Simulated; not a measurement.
# GaBGeH (doublet): one geometry, many settings at a displaced geometry (v2)

What do other methods and options give for GaBGeH (doublet) at this geometry, and how long do they take?

The runs use an electronic-structure code, Gaussian basis; the settings change from run to run.

30 further runs of the same task are left out: 1 for a known fault of the program, 17 that didn't finish, 12 set aside as unsound or not needed. Runs told in other sessions of the task aren't counted.

### 1 The system

The geometry is a PBE0/def2-TZVP stationary point (not a proven minimum) with its atoms shifted at random (size 0.100 Å). No spin-orbit coupling is included. The filled d shell of Ge, Ga may be among the frozen orbitals whatever the setting's name suggests.

4 atoms, charge 0, spin multiplicity 2.

Atoms are counted from 1 here; the program's logs count them from 0.

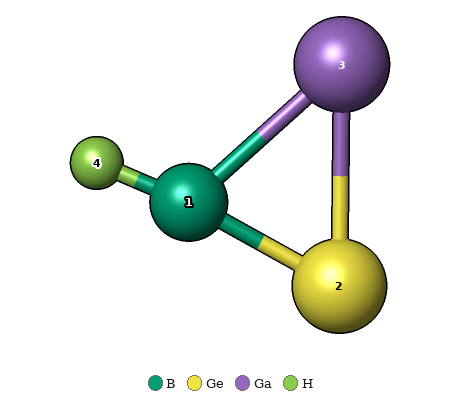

The geometry (boron teal, germanium yellow, gallium purple, hydrogen green); atoms are numbered from 1 in the order of the file.

### 2 HF (ROHF)/cc-pVDZ

Input file in.yaml:

```yaml
crystal:
  periodic: [false, false, false]
  atoms:
    - {symbol: B, position_ang: [0.117621, 1.534671, 0.292432]}
    - {symbol: Ge, position_ang: [-0.047254, -0.146553, 1.183781]}
    - {symbol: Ga, position_ang: [0.029367, -0.122377, -1.276973]}
    - {symbol: H, position_ang: [0.112475, 2.566380, -0.116025]}
basis:
  gaussian: {orbitals: cc-pVDZ}
magnetization: {spin_polarized: false, initial_magnetization: 1}
hamiltonian: {xc: hf}
output: {orbitals: {seedname: orbitals}}
```

Started as:

```sh
$ dft run in.yaml --threads 1 --pin off --events-out ev --progress --plain --max-ram 2393MiB
```

Log:

```text
Functional definition: HF
  name "HF"
  cite "Fock, Z. Phys. 61, 126 (1930) doi:10.1007/BF01340294"
  parent pbe
  exchange = exact_x
  correlation = 0
829 factors; integrals over basis functions are off by at most 1.2e-3 eV
mean field evaluation 1: about -109490.0420 eV, gradient 1.4e1 eV
mean field evaluation 2: about -109490.0465 eV, gradient 1.4e1 eV
mean field evaluation 4: about -109491.2689 eV, gradient 2.1e0 eV
mean field evaluation 8: about -109491.3163 eV, gradient 2.3e-2 eV
mean field evaluation 16: about -109489.6877 eV, gradient 9.3e0 eV
mean field evaluation 32: about -109490.7921 eV, gradient 3.7e0 eV
mean field evaluation 64: about -109490.0125 eV, gradient 1.2e0 eV
mean field evaluation 96: about -109490.0382 eV, gradient 7.6e0 eV
mean field -109491.31626847 eV, -4023.7316569865 hartree, gradient 2.6e-5 eV, S^2 0.750000; 2 other end points of the search recorded, 0 dependent functions left out
reference -109491.31626847 eV, -4023.7316569865 hartree; 35, 34 occupied and 38, 39 virtual orbitals, 829 factors
Total energy: -109491.31626847 eV, -4023.7316569865 hartree
```

Run time: 5.5 s. Hardware: 1 thread of Intel Xeon at 2.60GHz, shared host.

### 3 MP2 on UHF/STO-3G

Edit in.yaml of step 2 so:

```diff
@@ -8,5 +8,6 @@
 basis:
-  gaussian: {orbitals: cc-pVDZ}
-magnetization: {spin_polarized: false, initial_magnetization: 1}
-hamiltonian: {xc: hf}
-output: {orbitals: {seedname: orbitals}}
+  gaussian: {orbitals: STO-3G}
+magnetization: {spin_polarized: true, initial_magnetization: 1}
+correlation: {method: mp2, electrons: outside_noble_gas}
+scf: {lower_state_search: off}
+output: {forces: true}
```

Same command.

Log:

```text
Functional definition: HF
  name "HF"
  cite "Fock, Z. Phys. 61, 126 (1930) doi:10.1007/BF01340294"
  parent pbe
  exchange = exact_x
  correlation = 0
these checks for a lower state are left out or cut short: starts, cluster_reference, orbital_swaps, neighbouring_geometries, increment
429 factors; integrals over basis functions are off by at most 1.6e-4 eV
mean field evaluation 1: about -108229.2239 eV, gradient 1.0e1 eV
mean field evaluation 2: about -108229.2342 eV, gradient 1.0e1 eV
mean field evaluation 4: about -108230.7206 eV, gradient 3.1e0 eV
mean field evaluation 8: about -108230.8656 eV, gradient 2.3e0 eV
mean field evaluation 16: about -108236.2420 eV, gradient 3.2e-1 eV
mean field evaluation 32: about -108236.2641 eV, gradient 2.8e-6 eV
mean field -108236.26410163 eV, -3977.6093405602 hartree, gradient 1.1e-8 eV, S^2 1.951584; 0 other end points of the search recorded, 0 dependent functions left out
29 core orbitals not correlated, not the lowest: weight in the atoms' cores, before any rotation towards them, 0.059 or more for the frozen orbitals, at most 0.092 for the correlated occupied ones
reference -108236.26410163 eV, -3977.6093405602 hartree; 6, 5 occupied and 7, 8 virtual orbitals, 429 factors
second order -1.77194874 eV of doubles, -0.00000000 eV of singles
the calculation of the forces begins
Total energy: -108238.03605037 eV, -3977.6744584754 hartree
Atom 0 at     0.117621     1.534671     0.292432 Å, force    -0.578406    -5.126599     1.379975 eV/Å
Atom 1 at    -0.047254    -0.146553     1.183781 Å, force     0.411254     2.466007    -3.366861 eV/Å
Atom 2 at     0.029367    -0.122377    -1.276973 Å, force    -0.026389     0.333662     2.598344 eV/Å
Atom 3 at     0.112475     2.566380    -0.116025 Å, force     0.193542     2.326930    -0.611458 eV/Å
Dipole moment:     0.014963     0.125882     0.505744 e Å
Checks for a lower state left out: starts, cluster_reference, orbital_swaps, neighbouring_geometries, increment
```

It took 4.9 s on 1 thread of Intel Xeon at 2.60GHz, shared host.

From the report: ⟨S²⟩ of the determinant 1.952 (pure doublet: 0.75). The determinant of MP2 (⟨S²⟩ 1.95) is far from a pure spin state, so its energy mixes those of several spin states; that is harmless only where they are near-degenerate.

### 4 MP2 on UHF/cc-pVDZ

Edit in.yaml of step 3 so:

```diff
@@ -8,6 +8,6 @@
 basis:
-  gaussian: {orbitals: STO-3G}
+  gaussian: {orbitals: cc-pVDZ}
 magnetization: {spin_polarized: true, initial_magnetization: 1}
+hamiltonian: {pseudopotentials: {relativity: none}}
 correlation: {method: mp2, electrons: outside_noble_gas}
-scf: {lower_state_search: off}
 output: {forces: true}
```

Same command.

Log:

```text
Functional definition: HF
  name "HF"
  cite "Fock, Z. Phys. 61, 126 (1930) doi:10.1007/BF01340294"
  parent pbe
  exchange = exact_x
  correlation = 0
829 factors; integrals over basis functions are off by at most 1.2e-3 eV
mean field evaluation 1: about -109490.0233 eV, gradient 1.1e1 eV
mean field evaluation 2: about -109490.0278 eV, gradient 1.1e1 eV
mean field evaluation 4: about -109491.4034 eV, gradient 1.8e0 eV
mean field evaluation 8: about -109491.4677 eV, gradient 2.0e-2 eV
mean field evaluation 16: about -109491.4677 eV, gradient 1.2e-2 eV
mean field evaluation 32: about -109491.4681 eV, gradient 7.7e-3 eV
mean field evaluation 64: about -109491.3248 eV, gradient 9.6e-1 eV
mean field evaluation 96: about -109491.4668 eV, gradient 4.1e-2 eV
mean field evaluation 128: about -109491.4673 eV, gradient 2.1e-2 eV
mean field evaluation 160: about -109491.4672 eV, gradient 2.1e-2 eV
mean field evaluation 192: about -109491.4660 eV, gradient 1.5e-1 eV
mean field -109491.46807773 eV, -4023.7372358738 hartree, gradient 3.1e-6 eV, S^2 0.811721; 13 other end points of the search recorded, 0 dependent functions left out
29 core orbitals not correlated: weight in the atoms' cores, before any rotation towards them, 0.999 or more for the frozen orbitals, at most 0.001 for the correlated occupied ones
reference -109491.46807773 eV, -4023.7372358738 hartree; 6, 5 occupied and 38, 39 virtual orbitals, 829 factors
second order -5.65024746 eV of doubles, -0.00000000 eV of singles
the calculation of the forces begins
Total energy: -109497.11832518 eV, -4023.9448786380 hartree
Atom 0 at     0.117621     1.534671     0.292432 Å, force    -0.597535    -4.117307     3.106642 eV/Å
Atom 1 at    -0.047254    -0.146553     1.183781 Å, force     0.342084     1.740104    -0.961624 eV/Å
Atom 2 at     0.029367    -0.122377    -1.276973 Å, force    -0.011300    -0.215917    -0.530748 eV/Å
Atom 3 at     0.112475     2.566380    -0.116025 Å, force     0.266750     2.593121    -1.614270 eV/Å
Dipole moment:     0.233692    -0.063127    -0.373971 e Å
```

Run time: 38 s. Hardware: 1 thread of Intel Xeon at 2.60GHz, shared host.

From the report: ⟨S²⟩ of the determinant 0.812 (pure doublet: 0.75).

### 5 NEVPT2(5,8)/STO-3G

Input file in.yaml:

```yaml
crystal:
  periodic: [false, false, false]
  atoms:
    - {symbol: B, position_ang: [0.117621, 1.534671, 0.292432]}
    - {symbol: Ge, position_ang: [-0.047254, -0.146553, 1.183781]}
    - {symbol: Ga, position_ang: [0.029367, -0.122377, -1.276973]}
    - {symbol: H, position_ang: [0.112475, 2.566380, -0.116025]}
basis:
  gaussian: {orbitals: STO-3G}
magnetization: {spin_polarized: false, initial_magnetization: 1}
correlation: {method: sc_nevpt2, electrons: outside_noble_gas, active_space: {window: {electrons: 5, orbitals: 8}, states: [{multiplicity: 2, weights: [1, 1]}]}}
accuracy: high
```

The command is unchanged.

Log:

```text
Functional definition: HF
  name "HF"
  cite "Fock, Z. Phys. 61, 126 (1930) doi:10.1007/BF01340294"
  parent pbe
  exchange = exact_x
  correlation = 0
612 factors; integrals over basis functions are off by at most 2.1e-8 eV
mean field evaluation 1: about -108229.2580 eV, gradient 1.4e1 eV
mean field evaluation 2: about -108229.2922 eV, gradient 1.4e1 eV
mean field evaluation 4: about -108231.2395 eV, gradient 6.9e0 eV
mean field evaluation 8: about -108230.3722 eV, gradient 1.1e1 eV
mean field evaluation 16: about -108235.7352 eV, gradient 2.4e-2 eV
mean field evaluation 32: about -108235.7468 eV, gradient 1.4e-1 eV
mean field evaluation 64: about -108235.7570 eV, gradient 1.3e-2 eV
mean field evaluation 96: about -108233.5044 eV, gradient 6.6e0 eV
mean field evaluation 128: about -108230.4039 eV, gradient 9.5e0 eV
mean field -108235.75862323 eV, -3977.5907645715 hartree, gradient 6.7e-8 eV, S^2 0.750000; 11 other end points of the search recorded, 0 dependent functions left out
reference -108235.75862323 eV, -3977.5907645715 hartree; 35, 34 occupied and 7, 8 virtual orbitals, 612 factors
state -108237.72225500 eV, -3977.6629267081 hartree
state -108236.73310481 eV, -3977.6265761092 hartree
state -108237.72225500 eV, -3977.6629267081 hartree; corrected -108239.56000935 eV, -3977.7304629348 hartree
state -108236.73310481 eV, -3977.6265761092 hartree; corrected -108238.38712924 eV, -3977.6873603856 hartree
Total energy: -108238.97356929 eV, -3977.7089116602 hartree
```

Run time: 25 s. Hardware: 1 thread of Intel Xeon at 2.60GHz, shared host.

From the report: 1,568 determinants; active occupations (of the averaged states) 1.91, 1.40, 1.00, 0.54, 0.07, 0.03, 0.03, 0.02.

(Part 1 of 2 ends here.)
